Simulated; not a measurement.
# GaSb3B2: band-structure calculation

The run: band-structure calculation of GaSb3B2 (P6₃mc, 12 atoms in the cell). Method and program: DFT PBE, scalar-relativistic, plane waves, PAW, no spin polarisation.

The structure was made by a generator, so it may or may not be a known phase. Figures and captions count atoms from 1; the log counts them from 0 in places.

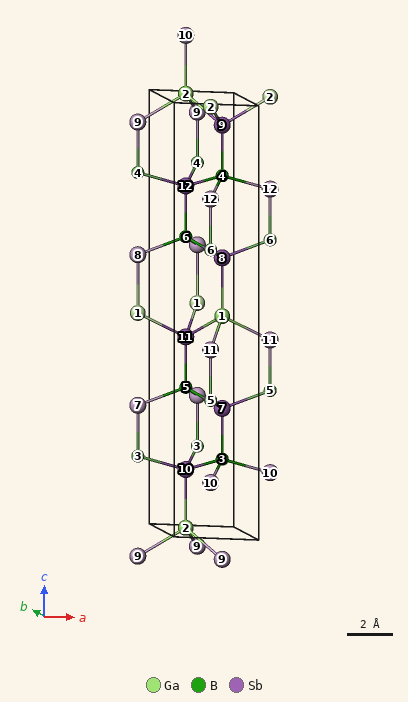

*The structure as given in the input (ball-and-stick view of the cell of the calculation, seen slightly off an axis; neighbours outside the cell are drawn fainter; atoms are numbered from 1 in the order of the input).*

Near neighbours in the crystal (not all of them lie inside the picture): Ga has 4 Sb at 2.55 to 2.66 Å; B has 4 Sb at 2.30 to 2.36 Å; Sb has 4 B at 2.31 to 2.36 Å; Sb has 3 B at 2.36 Å and 1 Ga at 2.66 Å; Sb has 1 B at 2.30 Å and 3 Ga at 2.55 Å.

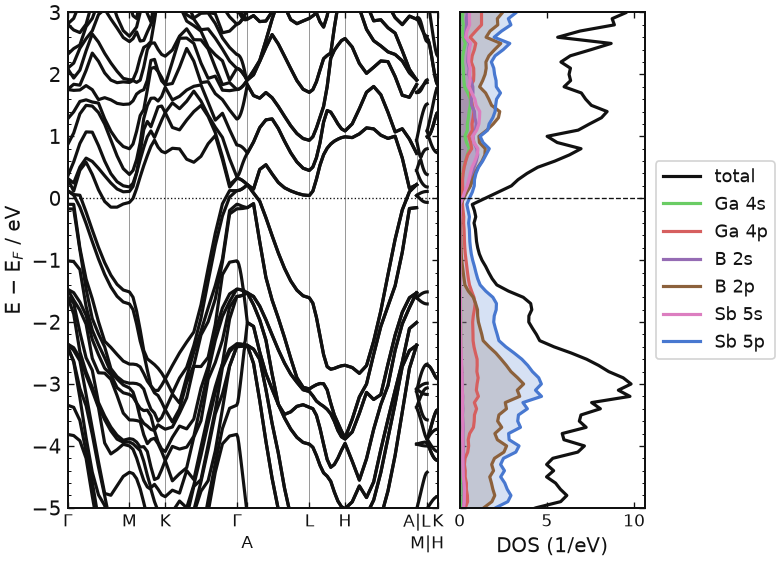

*Band structure along Γ–M–K–Γ–A–L–H–A|L–M|H–K and density of states (projected on Löwdin-orthogonalised atomic shells), with energies from the Fermi level.*

Bands cross the Fermi level: a metal at this level of theory.

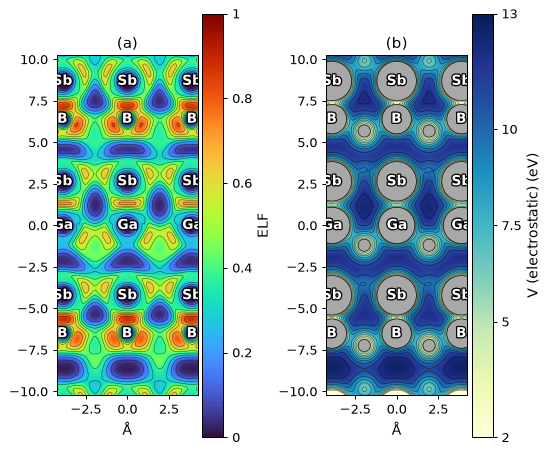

*(a) electron localisation function; (b) electrostatic potential (local pseudopotential plus Hartree) felt by an electron on the (010) plane of the conventional cell. Grey discs, where drawn, cover atomic cores.*

B–Sb (2.30 Å): the ELF is about 0.65 at the midpoint. Outside the cores the potential energy rises away from the atoms and is highest about 2.1 Å from the nearest atoms; outside the discs it spans about 11 eV, and its zero is arbitrary. In a PAW calculation such maps are meaningful between the atoms, not at the nuclei.

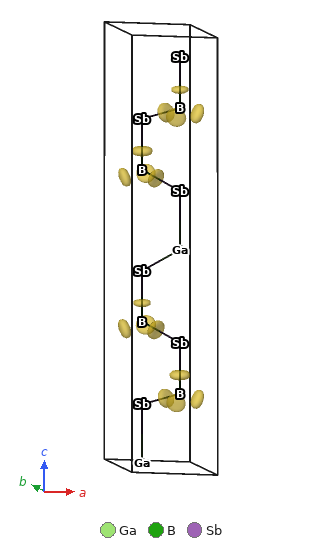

*Isosurface of the ELF at 0.8 (yellow), seen slightly off an axis. Core shells and regions of very low density are left out. Sticks mark near contacts. The outline is the cell set on symmetry axes.*

Profiles from the grid: B–Sb (2.30 Å): the ELF is about 0.65 at the midpoint. Ga–Sb (2.55 Å): the ELF peaks at about 0.70 between the atoms.

The input and output of the run follow.

**The input**
```yaml
crystal:
  lattice:
    - [3.9024555877, 0.0, 0.0]
    - [-1.9512277938, 3.3796256761, 0.0]
    - [0.0, 0.0, 19.7778233032]
  atoms:
    - { symbol: Ga, position: [0.6666666667, 0.3333333333, 0.5032062288] }
    - { symbol: Ga, position: [0.3333333333, 0.6666666667, 0.0032062288] }
    - { symbol: B, position: [0.6666666667, 0.3333333333, 0.1737956086] }
    - { symbol: B, position: [0.6666666667, 0.3333333333, 0.8267777915] }
    - { symbol: B, position: [0.3333333333, 0.6666666667, 0.3267777915] }
    - { symbol: B, position: [0.3333333333, 0.6666666667, 0.6737956086] }
    - { symbol: Sb, position: [0.6666666667, 0.3333333333, 0.2905806087] }
    - { symbol: Sb, position: [0.6666666667, 0.3333333333, 0.6375026795] }
    - { symbol: Sb, position: [0.6666666667, 0.3333333333, 0.943037063] }
    - { symbol: Sb, position: [0.3333333333, 0.6666666667, 0.1375026795] }
    - { symbol: Sb, position: [0.3333333333, 0.6666666667, 0.443037063] }
    - { symbol: Sb, position: [0.3333333333, 0.6666666667, 0.7905806087] }
basis:
  ecutwfc: 420
kpoints:
  mp_grid: { grid: [12, 12, 2] }
  band_path:
    path:
      - [[0.0, 0.0, 0.0], [0.5, 0.0, 0.0], [0.33333333, 0.33333333, 0.0], [0.0, 0.0, 0.0], [0.0, 0.0, 0.5], [0.5, 0.0, 0.5], [0.33333333, 0.33333333, 0.5], [0.0, 0.0, 0.5]]
      - [[0.5, 0.0, 0.5], [0.5, 0.0, 0.0]]
      - [[0.33333333, 0.33333333, 0.5], [0.33333333, 0.33333333, 0.0]]
    npoints: 10
hamiltonian:
  xc: pbe
scf:
  occupations: { method: gaussian, width: 0.1 }
  n_extra_bands: 30
output:
  forces: true
  stress: true
  eigenvalues: true
  populations: true
  dos: { projected: true, de: 0.02, nscf_kmesh: { grid: [15, 15, 3] } }
  bader: false
  write_density: true
  write_potential: true
  elf: true
  volumetric_format: npy
```

Run as:
```bash
dft run input.yaml --threads 1 --pin off --max-ram 2560MiB --backend cpu --events-out ev --progress --plain --runs-dir out
```

**Log**
```
scf.n_extra_bands = 30 over 64 filled bands (N_el = 128.0): the run solves 94 bands
Engine: dft, x86_64-unknown-linux-gnu
Pseudopotentials: kind: paw
Pseudopotential: Ga, paw, valence charge 13, recommended cutoff 420 eV (normal), Ga.paw
Pseudopotential: B, paw, valence charge 3, recommended cutoff 420 eV (normal), B.paw
Pseudopotential: Sb, paw, valence charge 15, recommended cutoff 420 eV (normal), Sb.paw
Functional definition: PBE
  parameter kappa = 0.804
  parameter beta = 0.06672455060314922
  exchange = pbe_x(kappa = kappa, mu = beta*pi^2/3)
  correlation = pbe_c(beta = beta)
Crystal: 12 atoms, lattice volume = 260.847 Å³
Basis set: ecut = 420 eV, 5191 PW (Γ), exchange–correlation on 54×54×270 points (8 copies of the dense FFT grid, shifted against one another)
Bands: 94, of which v1, the nominal top of the filled ones, is band 64 counted from 1 (63 counted from 0)
Symmetry: 12 space group operations
Space group: P63mc (ITA 186), of the structure as read, at distance tolerance 6.4e-5 Å
k-points: 38 of 288
Non-local potential: Ga, projectors of the file, l = 0: 2, l = 1: 2, l = 2: 3, l = 3: 1
Non-local potential: B, projectors of the file, l = 0: 2, l = 1: 2, l = 2: 1
Non-local potential: Sb, projectors of the file, l = 0: 2, l = 1: 2, l = 2: 2, l = 3: 2
PAW form: soft (Blöchl's): semilocal exchange-correlation on the pseudo side does not see the compensation charge
PAW one-centre angular grid: Ga, 590 points (default); XC on 64 Gauss nodes
PAW one-centre angular grid: B, 110 points (default); XC on 64 Gauss nodes
PAW one-centre angular grid: Sb, 590 points (default); XC on 64 Gauss nodes
Initial density: superposition of atomic densities (neutral atoms: chi_scale 0, normalization atom), corrected by the library's trained network
Initial wavefunctions: pseudopotential atomic-orbital guess
Functional: x = pbe(κ = 0.804, μ = 0.2195149727645171), c = pbe(β = 0.06672455060314922)
SCF iter   1: F=—  HF=-47092.400228 eV  |F-HF|=—  |Δ(HF+E_count)|=         —  Δρ=2.81e-3  dr2=4.91e-2  ethr=1.77e-3  ⟨swp⟩=5.9  Hψ=14927  notcnv=0  defer=316
preconditioner: auto → LDOS  [metal: Δε(μ)=0.086 eV  Ē_g=13.356 eV  σ=0.100 eV  W_gap=0.43  n_scr=68 (ndim 8)  ℏωp=19.0 eV  f_vac=0.019  D(μ)=1.54/eV (n_scr^D=6)  β→1.0]
SCF iter   2: F=—  HF=-47092.407461 eV  |F-HF|=—  |Δ(HF+E_count)|=   7.23e-3  Δρ=3.38e-3  dr2=8.87e-2  ethr=3.84e-5  ⟨swp⟩=2.0  Hψ=6823  notcnv=0  defer=851
SCF iter   3: F=—  HF=-47092.387143 eV  |F-HF|=—  |Δ(HF+E_count)|=   2.03e-2  Δρ=6.27e-4  dr2=4.45e-3  ethr=3.84e-5  ⟨swp⟩=2.0  Hψ=5046  notcnv=0  defer=851
SCF iter   4: F=—  HF=-47092.386436 eV  |F-HF|=—  |Δ(HF+E_count)|=   7.06e-4  Δρ=2.29e-4  dr2=3.85e-4  ethr=3.47e-6  ⟨swp⟩=2.0  Hψ=4381  notcnv=0  defer=851
SCF iter   5: F=—  HF=-47092.386357 eV  |F-HF|=—  |Δ(HF+E_count)|=   7.91e-5  Δρ=5.62e-5  dr2=2.17e-5  ethr=3.01e-7  ⟨swp⟩=2.0  Hψ=5134  notcnv=0  defer=851
SCF iter   6: F=—  HF=-47092.386412 eV  |F-HF|=—  |Δ(HF+E_count)|=   5.51e-5  Δρ=2.28e-5  dr2=5.62e-6  ethr=1.70e-8  ⟨swp⟩=2.0  Hψ=5995  notcnv=0  defer=403
SCF iter   7: F=—  HF=-47092.386412 eV  |F-HF|=—  |Δ(HF+E_count)|=   5.84e-8  Δρ=9.89e-6  dr2=1.09e-6  ethr=4.39e-9  ⟨swp⟩=2.0  Hψ=3183  notcnv=0  defer=403
SCF iter   8: F=-47092.386412 eV  HF=-47092.386412 eV  |F-HF|=2.65e-8  |Δ(HF+E_count)|=   1.03e-7  Δρ=3.03e-6  dr2=7.66e-8  ethr=7.81e-11  ⟨swp⟩=15.4  Hψ=28565  notcnv=0
SCF 1 converged in 8 iterations: F = -47092.386412 eV  dr2 = 7.66e-8
  greatest PAW one-centre occupation: 0.996 electrons in one spin orbital (limit 2), on the Sb atom at site 10 (counted from 0), in its partial waves of l = 2
NSCF: frozen V_eff on 93 k-points
NSCF: frozen V_eff on 54 k-points
SCF converged after 8 iterations
Free energy (F): -47092.386412 eV
Harris-Foulkes:  -47092.386412 eV  (|F-HF|=2.65e-8)
Internal energy: -47092.378565 eV  (E = F + TS)
E sigma→0 (E₀):  -47092.382489 eV
Entropy (-TS):   -0.007847 eV (-0.654 meV/atom)
Fermi energy:    9.842226 eV
--- Per-component energies (eV) ---
  E_band       = -1123.490749
  E_kinetic    = 1654.479956
  E_local      = -14603.739507  (includes V_loc(G=0)·N_el)
  E_nonlocal   = 3078.492169
  E_hartree    = 6702.263947
  E_xc         = -1091.827738
  E_vxc        = -839.466853  (∫ρ·V_xc dr)
  E_paw        = -31754.056461  (= ΣΔE_a)
  E_vpaw       = -3817.786187  (= ΣTr[D̂ρ^β])
  E_aug_tail   = -0.000248  (compensation charges beyond the density's cutoff)
  E_ewald      = -11077.990684
  E_smearing   = -0.007847  (= −TS)
  E_closure    = 0.000000  (closes the sum)
  Σ components = -47092.386412   (vs F -47092.386412, Δ=0.00e0)
--- Forces (eV/Å), atoms counted from 1 ---
  atom   1  Ga     0.00000000    -0.00000000     0.00179627
  atom   2  Ga    -0.00000000     0.00000000     0.00179627
  atom   3  B      0.00000000    -0.00000000    -0.00174539
  atom   4  B      0.00000000    -0.00000000     0.00323067
  atom   5  B     -0.00000000     0.00000000     0.00323067
  atom   6  B     -0.00000000     0.00000000    -0.00174539
  atom   7  Sb     0.00000000    -0.00000000    -0.00112361
  atom   8  Sb     0.00000000    -0.00000000    -0.00359631
  atom   9  Sb     0.00000000    -0.00000000     0.00143871
  atom  10  Sb    -0.00000000     0.00000000    -0.00359631
  atom  11  Sb    -0.00000000     0.00000000     0.00143871
  atom  12  Sb     0.00000000     0.00000000    -0.00112361
  max |Σ_I F_I| component: 6.94e-7 eV/Å
--- Stress (GPa, compression-positive) ---
       -0.011840      -0.000000       0.000000
       -0.000000      -0.011840       0.000000
        0.000000       0.000000       0.021029
  P = ⅓ Tr σ = -0.0009 GPa (-0.009 kbar)
--- Band table (eV; the first three rows and the last of 38) ---
  k-point 0: bands = ["-20.1222", "-20.1222", "-20.0984", "-20.0984", "-20.0984", "-20.0984", "-20.0841", "-20.0841", "-20.0802", "-20.0802", "-20.0802", "-20.0802", "-20.0757", "-20.0757", "-20.0757", "-20.0757", "-20.0537", "-20.0537", "-20.0537", "-20.0537", "-19.4465", "-19.4465", "-19.4421", "-19.4421", "-19.4421", "-19.4421", "-19.4113", "-19.4113", "-19.4113", "-19.4113", "-5.6495", "-5.6493", "-5.6382", "-5.6382", "-5.6382", "-5.6382", "-5.5821", "-5.5821", "-5.5821", "-5.5821", "-3.5625", "-3.4270", "-2.8750", "-2.3355", "-1.9362", "-1.3187", "1.8451", "3.1305", "3.5746", "6.0282", "6.4999", "7.4461", "7.4461", "7.4895", "7.4895", "8.2561", "8.2561", "8.3733", "8.3733", "8.8316", "9.6716", "9.7442", "9.9651", "9.9651", "10.1636", "10.1636", "10.1912", "10.7019", "11.1212", "11.5985", "11.5985", "11.9391", "11.9391", "12.1634", "12.6546", "12.6546", "12.8522", "12.8724", "13.1140", "13.1140", "13.9667", "13.9667", "14.0708", "14.2904", "14.2904", "15.1447", "15.7485", "16.1702", "16.4149", "16.4717", "17.1737", "17.2068", "17.2068", "17.2144"]
  k-point 1: bands = ["-20.1222", "-20.1222", "-20.0984", "-20.0984", "-20.0984", "-20.0984", "-20.0841", "-20.0841", "-20.0802", "-20.0802", "-20.0802", "-20.0802", "-20.0757", "-20.0757", "-20.0757", "-20.0757", "-20.0537", "-20.0537", "-20.0537", "-20.0537", "-19.4465", "-19.4465", "-19.4421", "-19.4421", "-19.4421", "-19.4421", "-19.4113", "-19.4113", "-19.4113", "-19.4113", "-5.6494", "-5.6494", "-5.6382", "-5.6382", "-5.6382", "-5.6382", "-5.5821", "-5.5821", "-5.5821", "-5.5821", "-3.5063", "-3.5063", "-2.6566", "-2.6566", "-1.5722", "-1.5722", "2.2799", "2.2799", "4.7277", "4.7277", "7.4667", "7.4667", "7.4667", "7.4667", "7.8355", "7.8355", "8.3142", "8.3142", "8.3142", "8.3142", "9.6904", "9.6904", "10.0616", "10.0616", "10.0616", "10.0616", "10.5684", "10.5684", "11.6769", "11.6769", "11.7522", "11.7522", "11.7522", "11.7522", "12.7345", "12.7345", "12.8858", "12.8858", "12.8858", "12.8858", "14.1471", "14.1471", "14.1471", "14.1471", "14.7241", "14.7241", "15.8437", "15.8437", "16.7217", "16.7217", "16.9695", "16.9695", "17.4417", "17.4417"]
  k-point 2: bands = ["-20.1216", "-20.1216", "-20.0990", "-20.0990", "-20.0982", "-20.0982", "-20.0833", "-20.0833", "-20.0802", "-20.0802", "-20.0793", "-20.0793", "-20.0757", "-20.0757", "-20.0747", "-20.0747", "-20.0540", "-20.0540", "-20.0536", "-20.0536", "-19.4460", "-19.4459", "-19.4423", "-19.4423", "-19.4416", "-19.4416", "-19.4115", "-19.4115", "-19.4108", "-19.4108", "-5.6530", "-5.6530", "-5.6375", "-5.6373", "-5.6367", "-5.6367", "-5.5834", "-5.5834", "-5.5819", "-5.5819", "-3.4831", "-3.3491", "-2.7934", "-2.2574", "-1.8574", "-1.2424", "1.8933", "3.1561", "3.6082", "5.9657", "6.3614", "6.8321", "6.8977", "7.2817", "7.3281", "7.5827", "7.8420", "8.0978", "8.2245", "8.7529", "9.2608", "9.2663", "9.7752", "9.9670", "10.1749", "10.2248", "10.6356", "11.1188", "11.3562", "11.5924", "11.6572", "11.8220", "12.1690", "12.3133", "12.5061", "12.8979", "13.0272", "13.2368", "13.3760", "13.3779", "13.9431", "14.0201", "14.2584", "14.3803", "14.5897", "15.2199", "15.7851", "16.2020", "16.4991", "16.7525", "16.8869", "17.0554", "17.0810", "17.3072"]
  k-point 37: bands = ["-20.1119", "-20.1119", "-20.1033", "-20.1033", "-20.1005", "-20.1005", "-20.0743", "-20.0743", "-20.0728", "-20.0728", "-20.0703", "-20.0703", "-20.0699", "-20.0699", "-20.0669", "-20.0669", "-20.0554", "-20.0554", "-20.0542", "-20.0542", "-19.4427", "-19.4427", "-19.4399", "-19.4399", "-19.4365", "-19.4365", "-19.4071", "-19.4071", "-19.4067", "-19.4067", "-5.7073", "-5.7073", "-5.6306", "-5.6306", "-5.6167", "-5.6167", "-5.5855", "-5.5855", "-5.5853", "-5.5853", "-0.8006", "-0.8006", "-0.5024", "-0.5024", "-0.2593", "-0.2593", "1.9644", "1.9644", "2.2805", "2.2805", "2.8196", "2.8196", "3.9353", "3.9353", "4.8297", "4.8297", "5.8836", "5.8836", "5.9527", "5.9527", "5.9732", "5.9732", "7.1441", "7.1441", "10.8347", "10.8347", "10.9289", "10.9289", "12.4208", "12.4208", "13.0803", "13.0803", "13.1464", "13.1464", "13.9549", "13.9549", "14.1323", "14.1323", "15.2412", "15.2412", "15.3589", "15.3589", "15.7367", "15.7367", "16.9199", "16.9199", "17.0432", "17.0432", "17.2652", "17.2652", "17.5188", "17.5188", "17.9675", "17.9675"]
--- Löwdin populations: 12 sites ---
  site symbol       q [e]
     0     Ga     13.3982
     1     Ga     13.3982
     2      B      3.8073
     3      B      3.8089
     4      B      3.8089
     5      B      3.8073
     6     Sb     14.1240
     7     Sb     14.2403
     8     Sb     14.4988
     9     Sb     14.2403
    10     Sb     14.4988
    11     Sb     14.1240
  spilling = 0.001915 (of n_electrons = 128.000000)
```

**File populations.tsv**
```
# site	symbol	l	j	q
# orbitals = lowdin
# n_electrons = 128.000000
# spilling = 0.001915
0	Ga	0_4S	-	1.202352
0	Ga	1_4P	-	2.209801
0	Ga	2_3D	-	9.986008
1	Ga	0_4S	-	1.202352
1	Ga	1_4P	-	2.209801
1	Ga	2_3D	-	9.986008
2	B	0_2S	-	1.078310
2	B	1_2P	-	2.728973
3	B	0_2S	-	1.083099
3	B	1_2P	-	2.725828
4	B	0_2S	-	1.083099
4	B	1_2P	-	2.725828
5	B	0_2S	-	1.078310
5	B	1_2P	-	2.728973
6	Sb	0_5S	-	1.357077
6	Sb	1_5P	-	2.777150
6	Sb	2_4D	-	9.989785
7	Sb	0_5S	-	1.382385
7	Sb	1_5P	-	2.867275
7	Sb	2_4D	-	9.990635
8	Sb	0_5S	-	1.342152
8	Sb	1_5P	-	3.167233
8	Sb	2_4D	-	9.989387
9	Sb	0_5S	-	1.382385
9	Sb	1_5P	-	2.867275
9	Sb	2_4D	-	9.990635
10	Sb	0_5S	-	1.342152
10	Sb	1_5P	-	3.167233
10	Sb	2_4D	-	9.989387
11	Sb	0_5S	-	1.357077
11	Sb	1_5P	-	2.777150
11	Sb	2_4D	-	9.989785
```

**Summary**

- outcome: converged
- space group (tolerance 0.01 Å): P6₃mc (186)
- electrons treated: 128
- free energy: −47092.3864 eV
- Fermi energy: 9.842 eV
- gap on the k-point mesh: none (metallic)
- pressure: 0.00 GPa
- largest force (length of the vector): 0.004 eV/Å
- hardware: 1 thread of AMD EPYC (Zen 5), 32 GiB of memory available, shared host
- wall time: 2.5 min
- peak memory: 1.6 GiB
